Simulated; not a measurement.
# YTe and its elements: formation energy from the elements from a Python script

Is YTe stable against its elements? Aim: a formation energy from the elements, for YTe and its elements, run from a script.

The COD entry's cell or inner coordinates are ideal or old and differ from later refinements, so a difference from it is no clean test against experiment.

Computed with the Python package of the program. Level of theory: DFT PBEsol, plane waves, PAW.

## 1. Starting point

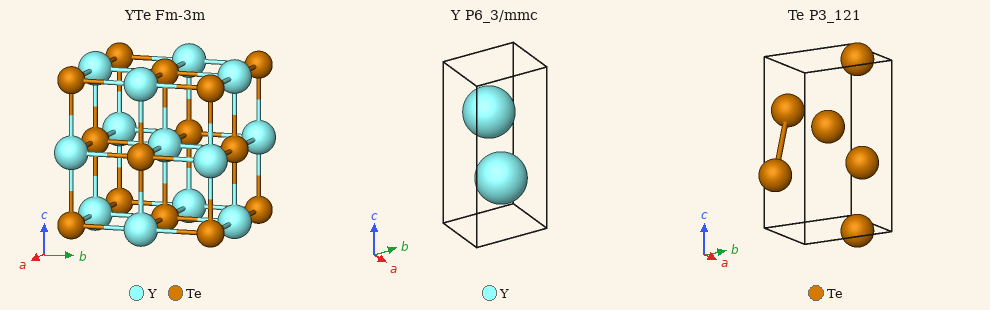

The starting structures, one conventional cell each, each at its own scale.

The script holds or builds the structure itself.

## 2. The code

yte.py reads:

```python
"""Heat of formation of YTe at zero temperature, after relaxing atoms and volume at fixed cell shape."""

from collections import Counter
from dataclasses import dataclass
import warnings

import dft as az
import numpy as np


@dataclass
class Settings:
    functional: str = "PBEsol"
    cutoff_ev: int = 460
    kspacing: float = 0.15
    smearing: str = "gaussian"
    smearing_width: float = 0.05


opts = Settings()


def ground_state(name, crystal):
    calc = (
        crystal.calculation()
        .functional(opts.functional)
        .basis(opts.cutoff_ev)  # plane waves up to this kinetic energy
        .kpoints(spacing=opts.kspacing)  # the mesh must be finer for metals
        .occupations(opts.smearing, width=opts.smearing_width)  # smearing steadies the SCF of a metal
        .stress()
    )
    calc = calc.relax(force_tolerance=0.03, max_steps=40, fix_cell=["shape"])
    return calc.run()


def counts(outcome):
    return Counter(site.symbol for site in outcome.lattice.sites)

def formation_energy(outcome, mu):
    n = counts(outcome)
    return (outcome.report["energy_sigma0_ev"] - sum(k * mu[element] for element, k in n.items())) / sum(n.values())


def volume_per_atom(outcome):
    return abs(np.linalg.det(outcome.lattice.cell_ang)) / len(outcome.lattice.sites)


def main() -> None:
    warnings.simplefilter("ignore", az.DeckWarning)

    phases = {}
    yte = (
        az.Lattice.fcc(6.08)
        .space_group(225)
        .atom("Y", [0.5, 0.0, 0.0])
        .atom("Te", [0.0, 0.0, 0.0])
        .primitive()
    )
    phases["YTe"] = yte
    y = (
        az.Lattice.from_parameters(3.6474, 3.6474, 5.7306, alpha=90.0, beta=90.0, gamma=120.0)
        .atom("Y", [1 / 3, 2 / 3, 0.25])
        .atom("Y", [2 / 3, 1 / 3, 0.75])
    )
    phases["Y"] = y
    te = (
        az.Lattice.of([4.454, 0.0, 0.0], [-2.227, 3.85728, 0.0], [0.0, 0.0, 5.924])
        .atom("Te", [0.269, 0.0, 1 / 3])
        .atom("Te", [0.0, 0.269, 2 / 3])
        .atom("Te", [0.731, 0.731, 0.0])
    )
    phases["Te"] = te

    done = {name: ground_state(name, crystal) for name, crystal in phases.items()}

    # energy of one atom in its reference phase
    references = {"Y": "Y", "Te": "Te"}
    mu = {element: done[name].report["energy_sigma0_ev"] / len(done[name].lattice.sites) for element, name in references.items()}

    target = done["YTe"]
    heat = formation_energy(target, mu)
    for element, value in mu.items():
        print(f"mu({element}) = {value:.4f} eV from {references[element]}, {volume_per_atom(done[references[element]]):.2f} A^3/atom")
    print(f"formation energy of YTe: {heat:.4f} eV/atom = {96.4853 * heat:.1f} kJ/mol of atoms")


if __name__ == "__main__":
    main()
```

## 3. What the engine is handed

The engine receives this input (first run):

```yaml
crystal:
  lattice:
    bravais: fcc
    a: 6.08
  space_group: 225
  atoms:
    - { symbol: "Y", position: [0.5, 0.0, 0.0] }
    - { symbol: Te, position: [0.0, 0.0, 0.0] }
  reduce_to_primitive: true
basis:
  ecutwfc: 460.0
kpoints:
  mp_grid:
    kspacing: 0.15
hamiltonian:
  xc: pbesol
scf:
  occupations:
    method: gaussian
    width: 0.05
relax:
  f_tol: 0.03
  max_steps: 40
  cell:
    fix: [shape]
output:
  stress: true
```

## 4. The run

On the command line:

```bash
$ python yte.py
```

Log:

```text
mu(Y) = -3795.0727 eV from Y, 31.27 A^3/atom
mu(Te) = -6901.5111 eV from Te, 32.40 A^3/atom
formation energy of YTe: -1.3819 eV/atom = -133.3 kJ/mol of atoms
```

Wall time 2.6 min (1 thread of Arm Neoverse V1, shared host); peak memory 0.62 GiB.

## 5. Inputs of later runs

The engine's inputs for the other runs:

Run 2, against run 1:

```diff
@@ -3,3 +3,6 @@
-    bravais: fcc
-    a: 6.08
-  space_group: 225
+    a: 3.6474
+    b: 3.6474
+    c: 5.7306
+    alpha: 90.0
+    beta: 90.0
+    gamma: 120.0
@@ -7,3 +10,2 @@
-    - { symbol: "Y", position: [0.5, 0.0, 0.0] }
-    - { symbol: Te, position: [0.0, 0.0, 0.0] }
-  reduce_to_primitive: true
+    - { symbol: "Y", position: [0.3333333333333333, 0.6666666666666666, 0.25] }
+    - { symbol: "Y", position: [0.6666666666666666, 0.3333333333333333, 0.75] }
```

Run 3, against run 1:

```diff
@@ -3,3 +3,3 @@
-    bravais: fcc
-    a: 6.08
-  space_group: 225
+    - [4.454, 0.0, 0.0]
+    - [-2.227, 3.85728, 0.0]
+    - [0.0, 0.0, 5.924]
@@ -7,3 +7,3 @@
-    - { symbol: "Y", position: [0.5, 0.0, 0.0] }
-    - { symbol: Te, position: [0.0, 0.0, 0.0] }
-  reduce_to_primitive: true
+    - { symbol: Te, position: [0.269, 0.0, 0.3333333333333333] }
+    - { symbol: Te, position: [0.0, 0.269, 0.6666666666666666] }
+    - { symbol: Te, position: [0.731, 0.731, 0.0] }
```

## 6. Run by run

One row for each of the 3 runs:

```csv
run,system,space group at the end,energy (eV/atom),from the elements (meV/atom),final volume (Å³/atom),pressure (GPa),SCF cycles in all,CPU time (s)
1,YTe (2 atoms),Fm-3m,-5349.6737,-1381.9,28.09,-0.02,11,9.2
2,Y (2 atoms),P6_3/mmc,-3795.0727,0.0,31.27,0.02,14,18
3,Te (3 atoms),P3_121,-6901.5111,0.0,32.40,0.00,20,130
```

Energies are extrapolated to zero smearing width, as in the script. Totals carry meaning only in balanced differences at one level of theory.

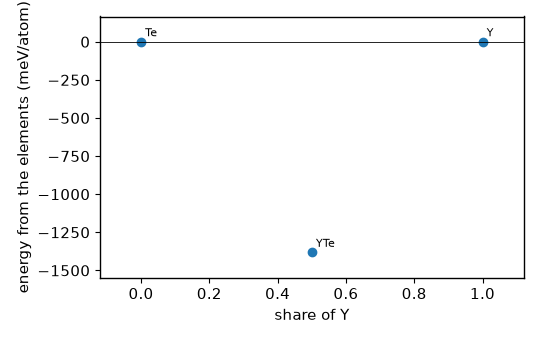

Energy from the elements against composition.

## 7. How the relaxation of run 1 went

The steps of the relaxation:

| step | energy from step 1 (eV/cell) | largest force component (eV/Å) | pressure (GPa) | volume (Å³) |
| --- | --- | --- | --- | --- |
| 1 | 0.0000 | 0.0000 | -0.02 | 56.19 |
| 2 | 0.0000 | 0.0000 | -0.02 | 56.19 |

Step 1 is the start. Step 2 repeats the geometry before it on a plane-wave basis chosen anew for that cell, so its energy need not be comparable with the rows above.

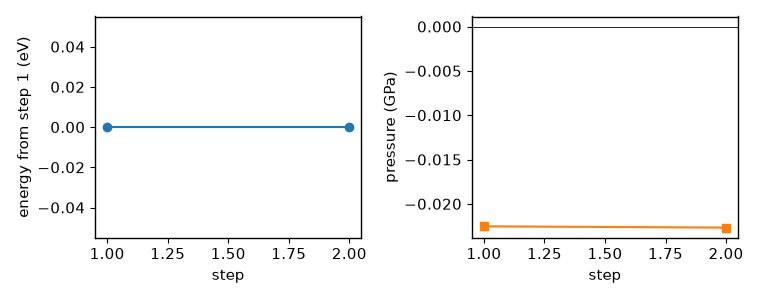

Energy and pressure along the relaxation.

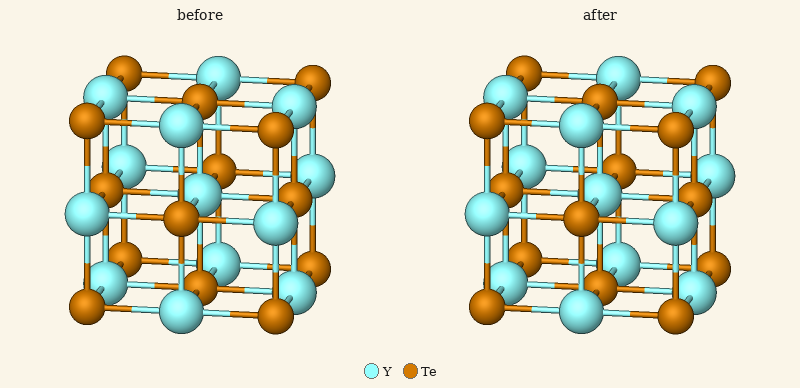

Before and after, at one scale. The change is too small to see at this scale.

Lengths and angles in the start's conventional setting:

|  | before | after | change |
| --- | --- | --- | --- |
| a (Å) | 6.080 | 6.080 | 0.0 % |
| b (Å) | 6.080 | 6.080 | 0.0 % |
| c (Å) | 6.080 | 6.080 | 0.0 % |
| volume (Å³/atom) | 28.09 | 28.09 | 0.0 % |
| shortest distance (Å) | 3.040 | 3.040 | 0.0 % |
| space group (0.01 Å) | Fm-3m | Fm-3m | same |

The run keeps the 48 symmetry operations of the start, so it could not have lowered the symmetry.

## 8. Path of the relaxation of run 3

Relaxation path:

```csv
step,energy from step 1 (eV/cell),largest force component (eV/Å),pressure (GPa),volume (Å³)
1,0.0000,0.1062,-0.96,101.78
2,-0.0203,0.1283,0.49,97.35
3,-0.0249,0.0018,0.00,97.20
4,-0.0245,0.0017,0.00,97.20
```

Step 1 is the start. Step 4 repeats the geometry before it on a plane-wave basis chosen anew for that cell, so its energy need not be comparable with the rows above.

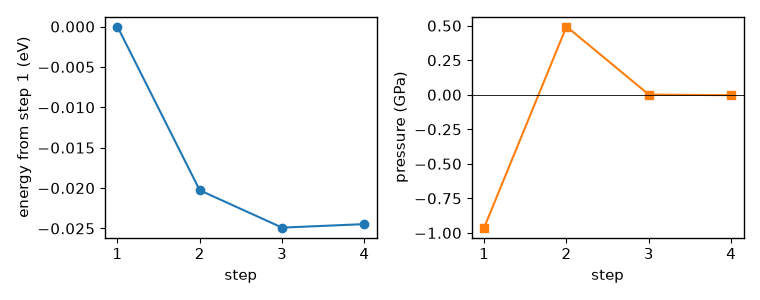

Energy and pressure along the relaxation.

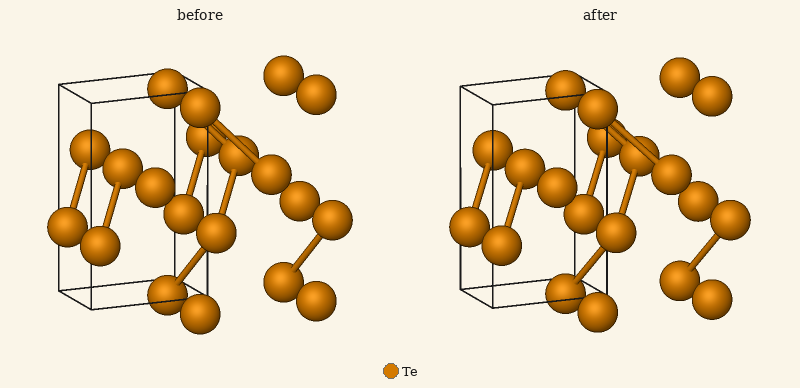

The structure before (left) and after (right) the relaxation, drawn at the same scale.

|  | before | after | change |
| --- | --- | --- | --- |
| a (Å) | 4.454 | 4.386 | -1.5 % |
| b (Å) | 4.454 | 4.386 | -1.5 % |
| c (Å) | 5.924 | 5.834 | -1.5 % |
| volume (Å³/atom) | 33.93 | 32.40 | -4.5 % |
| shortest distance (Å) | 2.865 | 2.898 | +1.2 % |
| space group (0.01 Å) | P3_121 | P3_121 | same |

Forces and stress were held to the start's 6 operations: a distortion of lower symmetry was not tested.

## 9. Summary of results

| quantity | value |
| --- | --- |
| formation energy | -1.3819 eV/atom |
| runs compared | 3 |
| energy of YTe (run 1) from the elements | -1382 meV/atom |

**Reading.** The formation energy is negative: it is stable against its elements at zero temperature, which says nothing yet of competing compounds. The formation energy is -1.382 eV an atom (-133.3 kJ per mole of atoms), so YTe lies below the reference phases. Run 1: After 0 moves the largest shift is 0.000 Å. The start was already close to the minimum. In run 3, over 2 moves the cell shrank by 4.5 % in volume, and the space group stayed P3_121. Notes:
- The run is spin-unpolarised.
- Atoms and volume are relaxed with the cell's shape held, which in cells of lower than cubic symmetry can hide stresses and shift volumes.
- Of the deposited cell: the entry's cell lengths or inner coordinates differ somewhat from later room-temperature determinations.
- The compound is the structure given, not necessarily its lowest; energies are at zero temperature, with no correction for gases. A semilocal functional's error on such energies is often 0.05 to 0.1 eV an atom, and 0.1 to 0.3 eV against gases such as O2 or F2.
